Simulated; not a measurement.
## One crystal, many levels of theory: BaIBr (Pnma)

What gap does each level of theory give for BaIBr (Pnma), and in what time?

Calculated with an electronic-structure code; density functionals, hybrids and G0W0, plane waves, PAW.

### Step 1. Set-up

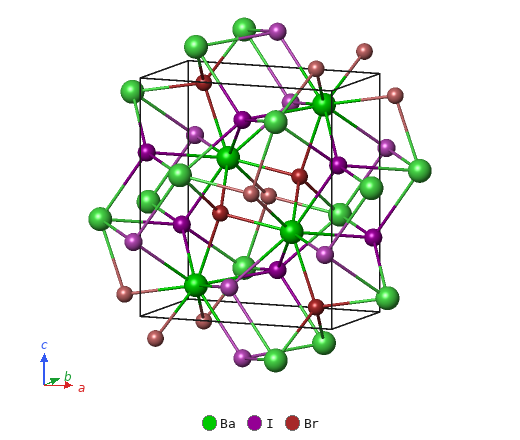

The starting structure, seen slightly off an axis (barium green, iodine purple, bromine red). Some periodic images of atoms are drawn too.

As a file:

```cif
data_structure
_symmetry_space_group_name_H-M 'Pnma'
_symmetry_Int_Tables_number 62
_cell_length_a 8.8145
_cell_length_b 5.1243
_cell_length_c 10.1917
_cell_angle_alpha 90.000
_cell_angle_beta 90.000
_cell_angle_gamma 90.000
_cell_volume 460.34
loop_
_atom_site_label
_atom_site_type_symbol
_atom_site_symmetry_multiplicity
_atom_site_Wyckoff_symbol
_atom_site_fract_x
_atom_site_fract_y
_atom_site_fract_z
_atom_site_occupancy
Ba1 Ba 4 c 0.72882 0.25000 0.37514 1
I1 I 4 c 0.47161 0.25000 0.83178 1
Br1 Br 4 c 0.85647 0.25000 0.06669 1
```

The cell and positions are those that the Materials Project relaxed with its own functionals (PBE, PBE+U or r2SCAN), kept fixed. Spin-orbit coupling is left out unless a step names it. The default PAW set here is soft_2. Its files were made with PBE.

### Step 2. LDA on the 4×4×2 mesh

This step: DFT, LDA, plane waves, PAW.

The input, input.yaml:

```yaml
crystal:
  lattice:
    - [8.81446039, 0.0, 0.0]
    - [0.0, 5.12429103, 0.0]
    - [0.0, 0.0, 10.19167839]
  atoms:
    - { symbol: Ba, position: [0.72882454, 0.25, 0.37513703] }
    - { symbol: Ba, position: [0.27117546, 0.75, 0.62486297] }
    - { symbol: Ba, position: [0.77117546, 0.75, 0.87513703] }
    - { symbol: Ba, position: [0.22882454, 0.25, 0.12486297] }
    - { symbol: I, position: [0.47161056, 0.25, 0.83177655] }
    - { symbol: I, position: [0.52838944, 0.75, 0.16822345] }
    - { symbol: I, position: [0.02838944, 0.75, 0.33177655] }
    - { symbol: I, position: [0.97161056, 0.25, 0.66822345] }
    - { symbol: Br, position: [0.8564719, 0.25, 0.06668585] }
    - { symbol: Br, position: [0.1435281, 0.75, 0.93331415] }
    - { symbol: Br, position: [0.6435281, 0.75, 0.56668585] }
    - { symbol: Br, position: [0.3564719, 0.25, 0.43331415] }
kpoints:
  mp_grid: { grid: [4, 4, 2] }
  band_path:
    path:
      - [0.0, 0.0, 0.0]
      - [0.5, 0.0, 0.0]
      - [0.5, 0.5, 0.0]
      - [0.0, 0.5, 0.0]
      - [0.0, 0.0, 0.5]
      - [0.5, 0.0, 0.5]
      - [0.5, 0.5, 0.5]
      - [0.0, 0.5, 0.5]
    npoints: 1
hamiltonian:
  xc: lda
scf:
  occupations: { method: fixed }
  n_extra_bands: 8
output:
  eigenvalues: true
  forces: true
  stress: true
```

Started as:

```console
dft run input.yaml --threads 3 --pin off --max-ram 92160MiB --backend cuda --events-out ev --progress --plain --runs-dir out --devices 1 --max-vram 13GiB
```

Numbers of over 12 decimals in the logs are rounded to 6 here.

The program printed:

```text
scf.n_extra_bands = 8 over 68 filled bands (N_el = 136.0): the run solves 76 bands
GPUs: using 1 of 1 available (devices: 1).
Engine: dft, x86_64-unknown-linux-gnu
Pseudopotentials: kind: paw
Pseudopotential: Ba, paw, valence charge 10, recommended cutoff 420 eV (normal), Ba.paw
Pseudopotential: I, paw, valence charge 17, recommended cutoff 420 eV (normal), I.paw
Pseudopotential: Br, paw, valence charge 7, recommended cutoff 420 eV (normal), Br.paw
Functional definition: SPW92
  exchange = slater_x
  correlation = pw_c
device memory: the entry about to start is reckoned to put 6.5 GiB on a device that reports 34.0 GiB free (of which the cap on the GPU budget leaves the run 13.0 GiB)
GPU FFT provider: cuFFT
GPU libraries: cuBLAS 13.8.2, cuFFT 12.4.0, cuSOLVER 12.3.4
Crystal: 12 atoms, lattice volume = 460.336 Å³
Basis set: ecut = 420 eV, 8947 PW (Γ)
Bands: 76, of which v1, the nominal top of the filled ones, is band 68 counted from 1 (67 counted from 0)
Symmetry: 8 space group operations
Space group: Pnma (ITA 62), of the structure as read, at distance tolerance 7.7e-5 Å
k-points: 18 of 32
Non-local potential: Ba, projectors of the file, l = 0: 3, l = 1: 2, l = 2: 2, l = 3: 2
Non-local potential: I, projectors of the file, l = 0: 2, l = 1: 2, l = 2: 2, l = 3: 2
Non-local potential: Br, projectors of the file, l = 0: 2, l = 1: 2, l = 2: 2
PAW form: soft (Blöchl's): semilocal exchange-correlation on the pseudo side does not see the compensation charge
PAW frozen core: Ba, regenerated for the run's functional, and the local potential with it (the file was generated under x = pbe(κ = 0.804, μ = 0.219515), c = pbe(β = 0.066725))
PAW frozen core: I, regenerated for the run's functional, and the local potential with it (the file was generated under x = pbe(κ = 0.804, μ = 0.219515), c = pbe(β = 0.066725))
PAW frozen core: Br, regenerated for the run's functional, and the local potential with it (the file was generated under x = pbe(κ = 0.804, μ = 0.219515), c = pbe(β = 0.066725))
PAW one-centre angular grid: Ba, 194 points (default); XC on 64 Gauss nodes
PAW one-centre angular grid: I, 590 points (default); XC on 64 Gauss nodes
PAW one-centre angular grid: Br, 110 points (default); XC on 64 Gauss nodes
Initial density: superposition of atomic densities (neutral atoms: chi_scale 0, normalization atom), corrected by the library's trained network
Initial wavefunctions: pseudopotential atomic-orbital guess
GPU buffer pool allocated for 155520 grid points (all kernels)
GPU transforms: local potential and band sums: pruned to the plane-wave sphere, on 60×36×72
Functional: x = slater, c = lda
SCF iter   1: F=—  HF=-63341.919474 eV  |F-HF|=—  |Δ(HF+E_count)|=         —  Δρ=3.96e-3  dr2=4.15e-2  ethr=1.77e-3  ⟨swp⟩=9.4  Hψ=5819  notcnv=0  defer=103
preconditioner: auto → Resta (q_TF=auto, 2.227 Å⁻¹)  ε∞=3.3  [insulator: Δε(μ)=3.312 eV  Ē_g=10.797 eV  n_scr=82 (ndim 8)  ℏωp=16.2 eV  f_vac=0.008  ε∞_Penn≈3.3]
SCF iter   2: F=—  HF=-63341.914491 eV  |F-HF|=—  |Δ(HF+E_count)|=   4.98e-3  Δρ=2.11e-3  dr2=1.22e-2  ethr=3.05e-5  ⟨swp⟩=5.3  Hψ=2703  notcnv=0  defer=106
SCF iter   3: F=—  HF=-63341.913706 eV  |F-HF|=—  |Δ(HF+E_count)|=   7.85e-4  Δρ=2.71e-4  dr2=3.23e-4  ethr=8.95e-6  ⟨swp⟩=4.0  Hψ=2396  notcnv=0  defer=106
SCF iter   4: F=—  HF=-63341.913636 eV  |F-HF|=—  |Δ(HF+E_count)|=   6.94e-5  Δρ=5.12e-5  dr2=1.25e-5  ethr=2.38e-7  ⟨swp⟩=2.1  Hψ=2397  notcnv=0  defer=105
SCF iter   5: F=—  HF=-63341.914024 eV  |F-HF|=—  |Δ(HF+E_count)|=   3.88e-4  Δρ=1.27e-5  dr2=7.71e-7  ethr=9.20e-9  ⟨swp⟩=2.1  Hψ=1917  notcnv=0  defer=105
SCF iter   6: F=-63341.914025 eV  HF=-63341.914025 eV  |F-HF|=9.52e-9  |Δ(HF+E_count)|=   4.41e-7  Δρ=3.05e-6  dr2=5.05e-8  ethr=7.35e-11  ⟨swp⟩=22.3  Hψ=10854  notcnv=0
SCF 1 converged in 6 iterations: F = -63341.914025 eV  dr2 = 5.05e-8
[...]
device memory: the entry about to start is reckoned to put 4.2 GiB on a device that reports 34.0 GiB free (of which the cap on the GPU budget leaves the run 13.0 GiB)
NSCF: frozen V_eff on 8 k-points
SCF converged after 6 iterations
Free energy (F): -63341.914025 eV
Harris-Foulkes:  -63341.914025 eV  (|F-HF|=9.52e-9)
Internal energy: -63341.914025 eV  (E = F + TS)
E sigma→0 (E₀):  -63341.914025 eV
Fermi energy:    4.756421 eV
--- Per-component energies (eV) ---
  E_band       = -1830.015986
  E_kinetic    = 1964.731053
  E_local      = -10586.350156  (includes V_loc(G=0)·N_el)
  E_nonlocal   = 184.369883
  E_hartree    = 4985.866870
  E_xc         = -2223.275470
  E_vxc        = -1479.548886  (∫ρ·V_xc dr)
  E_paw        = -47514.604699  (= ΣΔE_a)
  E_vpaw       = -1884.961944  (= ΣTr[D̂ρ^β])
  E_aug_tail   = 0.000252  (compensation charges beyond the density's cutoff)
  E_ewald      = -10157.732725
  E_core_change = 5.080968  (= ΣΔE_core)
  E_smearing   = -0.000000  (= −TS)
  E_closure    = -0.000000  (closes the sum)
  Σ components = -63341.914025   (vs F -63341.914025, Δ=0.00e0)
--- Forces (eV/Å), atoms counted from 1 ---
  atom   1  Ba    -0.04666739     0.00000000     0.04348649
  atom   2  Ba     0.04666739    -0.00000000    -0.04348649
  atom   3  Ba     0.04666739     0.00000000     0.04348649
  atom   4  Ba    -0.04666739    -0.00000000    -0.04348649
  atom   5  I     -0.00768034    -0.00000000    -0.00092810
  atom   6  I      0.00768034     0.00000000     0.00092810
  atom   7  I      0.00768034    -0.00000000    -0.00092810
  atom   8  I     -0.00768034     0.00000000     0.00092810
  atom   9  Br     0.02306698    -0.00000000    -0.01706928
  atom  10  Br    -0.02306698     0.00000000     0.01706928
  atom  11  Br    -0.02306698     0.00000000    -0.01706928
  atom  12  Br     0.02306698     0.00000000     0.01706928
  max |Σ_I F_I| component: 1.73e-17 eV/Å
--- Stress (GPa, compression-positive) ---
       -2.927264       0.000000      -0.000000
        0.000000      -2.984289      -0.000000
       -0.000000      -0.000000      -3.045652
  P = ⅓ Tr σ = -2.9857 GPa (-29.857 kbar)
--- Band table (eV; the first three rows and the last of 18) ---
  k-point 0: bands = [... 64 lower, 4.4367, 4.5748, 4.6289, 4.7564, 8.1098, 8.6130, 8.7151, 8.8623, ... 4 higher]
  k-point 1: bands = [... 64 lower, 4.3497, 4.3497, 4.5107, 4.5107, 8.5766, 8.5766, 8.8422, 8.8422, ... 4 higher]
  k-point 2: bands = [... 64 lower, 4.1942, 4.2987, 4.3845, 4.5440, 8.6694, 9.0758, 9.2332, 9.3871, ... 4 higher]
  k-point 17: bands = [... 64 lower, 4.3714, 4.3714, 4.3714, 4.3714, 9.6048, 9.6048, 9.6048, 9.6048, ... 4 higher]
```

Run time: 11 s. Hardware: 1 × NVIDIA H100 80GB HBM3 (shared by 6 runs) with 3 threads of AMD EPYC 7R13 (Zen 3), shared host; peak memory 1 GiB; 11 s of CPU time.

This step gave:

| Quantity | Value |
| --- | --- |
| pressure | -2.986 GPa |
| gap | 3.353 eV |
| valence top at | Γ |
| conduction bottom at | Γ |
| least direct gap | 3.353 eV |

Over mesh and listed points the gap is 3.353 eV, direct, at k = Γ.

### Step 3. PBEsol on the 4×4×2 mesh

Levels along a band path and on the mesh show where this functional puts the band edges.

This step: DFT, PBEsol, plane waves, PAW.

input.yaml, as its differences from that of step 2:

```diff
@@ -22,15 +22,11 @@
     path:
-      - [0.0, 0.0, 0.0]
-      - [0.5, 0.0, 0.0]
-      - [0.5, 0.5, 0.0]
-      - [0.0, 0.5, 0.0]
-      - [0.0, 0.0, 0.5]
-      - [0.5, 0.0, 0.5]
-      - [0.5, 0.5, 0.5]
-      - [0.0, 0.5, 0.5]
-    npoints: 1
+      - [[0.0, 0.0, 0.0], [0.5, 0.0, 0.0], [0.5, 0.5, 0.0], [0.0, 0.5, 0.0], [0.0, 0.0, 0.0], [0.0, 0.0, 0.5], [0.5, 0.0, 0.5], [0.5, 0.5, 0.5], [0.0, 0.5, 0.5], [0.0, 0.0, 0.5]]
+      - [[0.5, 0.0, 0.0], [0.5, 0.0, 0.5]]
+      - [[0.0, 0.5, 0.0], [0.0, 0.5, 0.5]]
+      - [[0.5, 0.5, 0.0], [0.5, 0.5, 0.5]]
+    npoints: 10
 hamiltonian:
-  xc: lda
+  xc: pbesol
 scf:
-  occupations: { method: fixed }
+  occupations: { method: fermi_dirac, width: 0.02 }
   n_extra_bands: 8
@@ -40 +36,5 @@
   stress: true
+  write_density: true
+  write_potential: true
+  elf: true
+  volumetric_format: npy
```

The program printed:

```text
[...]
GPUs: using 1 of 1 available (devices: 1).
[...]
GPU FFT provider: cuFFT
GPU libraries: cuBLAS 13.8.2, cuFFT 12.4.0, cuSOLVER 12.3.4
Crystal: 12 atoms, lattice volume = 460.336 Å³
Basis set: ecut = 420 eV, 8947 PW (Γ), exchange–correlation on 120×72×144 points (8 copies of the dense FFT grid, shifted against one another)
Bands: 76, of which v1, the nominal top of the filled ones, is band 68 counted from 1 (67 counted from 0)
Symmetry: 8 space group operations
[...]
k-points: 18 of 32
[...]
GPU buffer pool allocated for 155520 grid points (all kernels)
[...]
SCF iter   1: F=—  HF=-64150.225236 eV  |F-HF|=—  |Δ(HF+E_count)|=         —  Δρ=2.01e-3  dr2=2.48e-2  ethr=1.77e-3  ⟨swp⟩=14.9  Hψ=8074  notcnv=0
[...]
atom   7  I      0.00332717    -0.00000000    -0.00145740
  atom   8  I     -0.00332717     0.00000000     0.00145740
  atom   9  Br     0.01177891    -0.00000000    -0.01357125
  atom  10  Br    -0.01177891     0.00000000     0.01357125
  atom  11  Br    -0.01177891     0.00000000    -0.01357125
  atom  12  Br     0.01177891    -0.00000000     0.01357125
  max |Σ_I F_I| component: 6.94e-18 eV/Å
--- Stress (GPa, compression-positive) ---
       -1.728977       0.000000      -0.000000
        0.000000      -1.763158      -0.000000
       -0.000000      -0.000000      -1.827411
  P = ⅓ Tr σ = -1.7732 GPa (-17.732 kbar)
--- Band table (eV; the first three rows and the last of 18) ---
  k-point 0: bands = [... 64 lower, 4.5986, 4.7332, 4.7882, 4.9160, 8.3422, 8.9124, 8.9463, 9.0953, ... 4 higher]
  k-point 1: bands = [... 64 lower, 4.5097, 4.5097, 4.6705, 4.6705, 8.8051, 8.8051, 9.0747, 9.0747, ... 4 higher]
  k-point 2: bands = [... 64 lower, 4.3579, 4.4611, 4.5450, 4.7050, 8.9013, 9.3090, 9.4641, 9.6222, ... 4 higher]
  k-point 17: bands = [... 64 lower, 4.5341, 4.5341, 4.5341, 4.5341, 9.8385, 9.8385, 9.8385, 9.8385, ... 4 higher]
[key lines of the parts left out:]
SCF converged after 6 iterations
Free energy (F): -64150.226683 eV
Fermi energy:    6.631668 eV
```

It took 21 s on 1 × NVIDIA H100 80GB HBM3 (shared by 6 runs) with 3 threads; peak memory 1.3 GiB.

This step gave:

* pressure: -1.773 GPa
* filled bands: 68
* gap: 3.426 eV
* valence top at: Γ
* conduction bottom at: Γ
* least direct gap: 3.426 eV

Over mesh and path the gap is 3.426 eV, direct, at k = Γ. PBEsol against LDA: 3.426 − 3.353 = +0.073 eV, with the same mesh, files and cutoff, and both edges at the same k points.

### Step 4. PBEsol+SOC on the 4×4×2 mesh

This run has two-component orbitals with spin-orbit coupling.

This step: DFT, PBEsol with spin-orbit coupling, plane waves, PAW.

input.yaml, the sections that differ from step 3:

```yaml
kpoints:
  mp_grid: { grid: [4, 4, 2] }
  band_path:
    path:
      - [0.0, 0.0, 0.0]
      - [0.5, 0.0, 0.0]
      - [0.5, 0.5, 0.0]
      - [0.0, 0.5, 0.0]
      - [0.0, 0.0, 0.5]
      - [0.5, 0.0, 0.5]
      - [0.5, 0.5, 0.5]
      - [0.0, 0.5, 0.5]
    npoints: 1
scf:
  occupations: { method: fixed }
  n_extra_bands: 16
magnetization:
  noncollinear: true
  spin_orbit: true
output:
  eigenvalues: true
  forces: true
  stress: true
# crystal, hamiltonian: as in step 3
```

The program printed:

```text
[...]
GPUs: using 1 of 1 available (devices: 1).
[...]
non-collinear run that drives no moment, with spin-orbit: no starting moment large enough to seed its density (crystal.atoms[].spin), no starting occupations that ask for one, no magnetisation constraint and no magnetic field, so the semilocal B_xc is pinned to zero
[...]
k-point 0: bands = [... 132 lower, 5.0645, 5.0645, 5.1835, 5.1835, 8.3416, 8.3416, 8.9149, 8.9149, ... 12 higher]
  k-point 1: bands = [... 132 lower, 4.8949, 4.8949, 4.8949, 4.8949, 8.8040, 8.8040, 8.8040, 8.8040, ... 12 higher]
  k-point 2: bands = [... 132 lower, 4.6469, 4.6469, 4.9317, 4.9317, 8.9012, 8.9012, 9.3086, 9.3086, ... 12 higher]
  k-point 17: bands = [... 132 lower, 4.6665, 4.6665, 4.6665, 4.6665, 9.8224, 9.8224, 9.8224, 9.8224, ... 12 higher]
[key lines of the parts left out:]
SCF converged after 9 iterations
Magnetization: |M| = 0.0000 μB,  M = (+0.0000, +0.0000, +0.0000) μB
Free energy (F): -64182.172140 eV
Fermi energy:    5.183498 eV
P = ⅓ Tr σ = -1.7585 GPa (-17.585 kbar)
```

The job ended after 16 s (1 × NVIDIA H100 80GB HBM3 (shared by 6 runs) with 3 threads; peak memory 1.5 GiB).

This step gave:

* pressure: -1.759 GPa
* gap: 3.158 eV
* valence top at: Γ
* conduction bottom at: Γ
* least direct gap: 3.158 eV

Over mesh and listed points the gap is 3.158 eV, direct, at k = Γ. PBEsol+SOC against PBEsol: 3.158 − 3.426 = −0.268 eV, with the same mesh, set of files (read in its fully relativistic form for the spin-orbit run) and cutoff, and both edges at the same k points. The spin-orbit run sees mesh and listed points alone, so its gap is an upper bound: the coupling can move an edge off these points, and the change over the zone, its sign included where it is small, is not known.

### Step 5. r2SCAN on the 4×4×2 mesh

r2SCAN is a meta-GGA: it depends on the kinetic-energy density as well as on the density and its gradient.

This step: DFT, r2SCAN, plane waves, PAW.

input.yaml, as its differences from that of step 4:

```diff
@@ -32,9 +32,6 @@
 hamiltonian:
-  xc: pbesol
+  xc: r2scan
 scf:
   occupations: { method: fixed }
-  n_extra_bands: 16
-magnetization:
-  noncollinear: true
-  spin_orbit: true
+  n_extra_bands: 8
 output:
```

The program printed:

```text
[...]
GPUs: using 1 of 1 available (devices: 1).
[...]
GPU FFT provider: cuFFT
GPU libraries: cuBLAS 13.8.2, cuFFT 12.4.0, cuSOLVER 12.3.4
Crystal: 12 atoms, lattice volume = 460.336 Å³
Basis set: ecut = 500 eV, 11719 PW (Γ), exchange–correlation on 288×160×300 points (64 copies of the dense FFT grid, shifted against one another)
[...]
k-point 0: bands = [... 64 lower, 4.4189, 4.5391, 4.5992, 4.7359, 8.7285, 9.3709, 9.5145, 9.6159, ... 4 higher]
  k-point 1: bands = [... 64 lower, 4.3188, 4.3188, 4.4804, 4.4804, 9.2005, 9.2005, 9.4851, 9.4851, ... 4 higher]
  k-point 2: bands = [... 64 lower, 4.1712, 4.2886, 4.3614, 4.5309, 9.3029, 9.7584, 9.9015, 10.1027, ... 4 higher]
  k-point 17: bands = [... 64 lower, 4.3554, 4.3554, 4.3554, 4.3554, 10.3159, 10.3159, 10.3159, 10.3159, ... 4 higher]
[key lines of the parts left out:]
SCF converged after 6 iterations
Free energy (F): -65169.666642 eV
Fermi energy:    4.735939 eV
P = ⅓ Tr σ = -0.2927 GPa (-2.927 kbar)
```

Run time: 20 s. Hardware: 1 × NVIDIA H100 80GB HBM3 (shared by 6 runs) with 3 threads; peak memory 1.6 GiB.

This step gave:

```
pressure             : -0.2927 GPa
gap                  : 3.993 eV
valence top at       : Γ
conduction bottom at : Γ
least direct gap     : 3.993 eV
```

Over mesh and listed points the gap is 3.993 eV, direct, at k = Γ. r2SCAN against PBEsol: 3.993 − 3.426 = +0.567 eV. The runs also differ in plane-wave cutoff (420 eV and 500 eV), so how much of this comes from the functional alone is not known.

### Step 6. HSE06 on the 2×4×2 mesh

HSE06 mixes in a quarter of exact exchange at short range.

This step: DFT, HSE06, plane waves, PAW.

input.yaml, as its differences from that of step 5:

```diff
@@ -19,3 +19,3 @@
 kpoints:
-  mp_grid: { grid: [4, 4, 2] }
+  mp_grid: { grid: [2, 4, 2] }
   band_path:
@@ -32,3 +32,3 @@
 hamiltonian:
-  xc: r2scan
+  xc: hse06
 scf:
@@ -38,3 +38 @@
   eigenvalues: true
-  forces: true
-  stress: true
```

The program printed:

```text
[...]
GPUs: using 1 of 1 available (devices: 1).
[...]
davidson cushion auto → on  (no smearing: the cushion is to keep the highest requested band from converging to the state above it; pin scf.eigensolver.cushion to override)
[...]
GPU FFT provider: cuFFT
GPU libraries: cuBLAS 13.8.2, cuFFT 12.4.0, cuSOLVER 12.3.4
Crystal: 12 atoms, lattice volume = 460.336 Å³
Basis set: ecut = 420 eV, 8947 PW (Γ)
[...]
Fermi energy:    4.354591 eV
[...]
--- Band table (eV; the first three rows and the last of 12) ---
  k-point 0: bands = [... 64 lower, 4.0313, 4.1526, 4.2091, 4.3546, 8.8605, 9.5007, 9.5700, 9.6531, ... 4 higher]
  k-point 1: bands = [... 64 lower, 3.9248, 3.9248, 4.0853, 4.0853, 9.3469, 9.3469, 9.6314, 9.6314, ... 4 higher]
  k-point 2: bands = [... 64 lower, 3.7509, 3.8968, 3.9646, 4.1408, 9.4533, 9.9051, 10.0569, 10.2343, ... 4 higher]
  k-point 11: bands = [... 64 lower, 3.9547, 3.9547, 3.9547, 3.9547, 10.4530, 10.4530, 10.4530, 10.4530, ... 4 higher]
[key lines of the parts left out:]
Free energy (F): -65054.405318 eV
```

It took 68 s on 1 × NVIDIA H100 80GB HBM3 (shared by 6 runs) with 3 threads; peak memory 1.9 GiB; 1.9 min of CPU time.

Numbers from this step:

- gap: 4.506 eV
- valence top at: Γ
- conduction bottom at: Γ
- least direct gap: 4.506 eV
- exact-exchange fraction: 0.25

Over mesh and listed points the gap is 4.506 eV, direct, at k = Γ. HSE06 against PBEsol: 4.506 − 3.426 = +1.080 eV. The runs also differ in mesh (4×4×2 and 2×4×2), so how much of this comes from the functional alone is not known.

(Part 1 of 2 ends here.)

[Paths, hosts, dates, memory and timing lines, banners, echoed tables and standing remarks are left out of the program output.]

[Logs are printed without paths, hosts, clocks, repeated set-up lines and the standing remarks that a program may print on its own settings, such as how far it seeks lower states.]

[Runs of the session that timed out or met a known fault of the program may be left out.]

[Cells called generated may have been cut or substituted from an entry of the Crystallography Open Database or the Materials Project.]

[Hosts, paths, dates, database ids (printed as entryN), source tags and the programs' standing remarks are cut or masked in the printed files.]

[Where an RPA ε∞ is given, it is that of the G0W0 mesh and is not shown converged in it. Names of k-points follow the symmetry that the program found, which can be lower than the space group named. Band edges on a path are those of the sampled points; other points can move an edge, and change direct to indirect where valleys lie close.]

[Hybrid gaps are those of their k-mesh and are not shown converged in it.]
